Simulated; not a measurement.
# O₂: does the functional matter for S of electrons?

O₂ in the monoclinic space group P2/c, a = 3.988 Å, b = 3.913 Å, c = 2.944 Å and β = 111.5°. The same cell, computed in the unnamed code with LDA and r²SCAN; rigid bands, constant relaxation time.

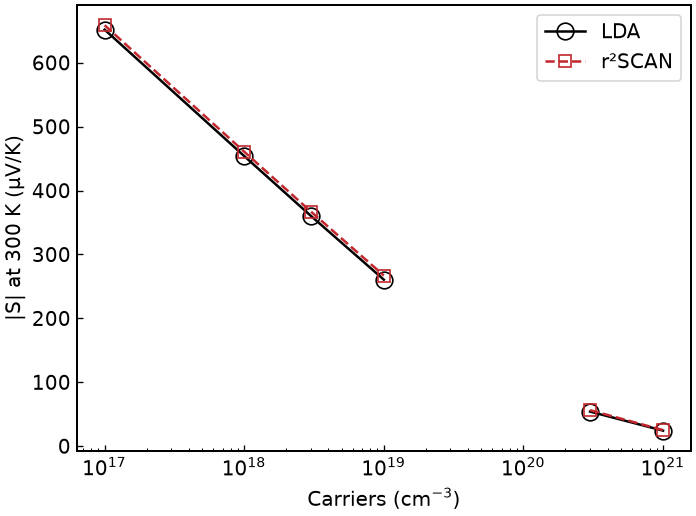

| functional | gap (eV) | |S| at 10¹⁹ cm⁻³ (µV/K) |
| --- | --- | --- |
| LDA | 0.87 | 260 |
| r²SCAN | 1.00 | 267 |

The gap ranges from 0.87 to 1.00 eV, but |S| of electrons at 10¹⁹ cm⁻³ differs by only 6 µV/K: with one kind of carrier S depends on the shape of its own band edge, not on the gap. Points that the mesh of k-points doesn't resolve are missing. The structure is taken as given: this run doesn't tell whether it is the form that the compound takes at room conditions.

Measured cost of this study's runs, whether or not they are used above (unnamed code, O, 4 atoms), all on 2 threads of Arm Neoverse V2, shared host:

| run | level | k-mesh | cutoff | dense mesh | runs | wall time |
| --- | --- | --- | --- | --- | --- | --- |
| SCF | LDA | 6×6×6 | 420 eV | – | 1 | 1.1 s |
| cell relaxation | LDA | 6×6×6 | 420 eV | – | 1 | 8.4 s |
| cell relaxation | LDA | 8×8×10 | 420 eV | – | 2 | 53 to 54 s each |
| SCF, dense-mesh levels and bands, from a saved state | LDA | 8×8×10 | 420 eV | 10×10×12 | 1 | 7.3 s |
| SCF and states at listed k-points, from a saved state | LDA | 8×8×10 | 420 eV | – | 3 | 3 to 5.2 s each |
| SCF | r2SCAN | 8×8×10 | 500 eV | – | 1 | 7.7 s |
| SCF | r2SCAN, spin-orbit | 8×8×10 | 500 eV | – | 1 | 36 s |
| SCF, dense-mesh levels and bands, from a saved state | r2SCAN | 8×8×10 | 500 eV | 10×10×12 | 1 | 14 s |
| SCF and states at listed k-points, from a saved state | r2SCAN | 8×8×10 | 500 eV | – | 3 | 6.3 to 10 s each |
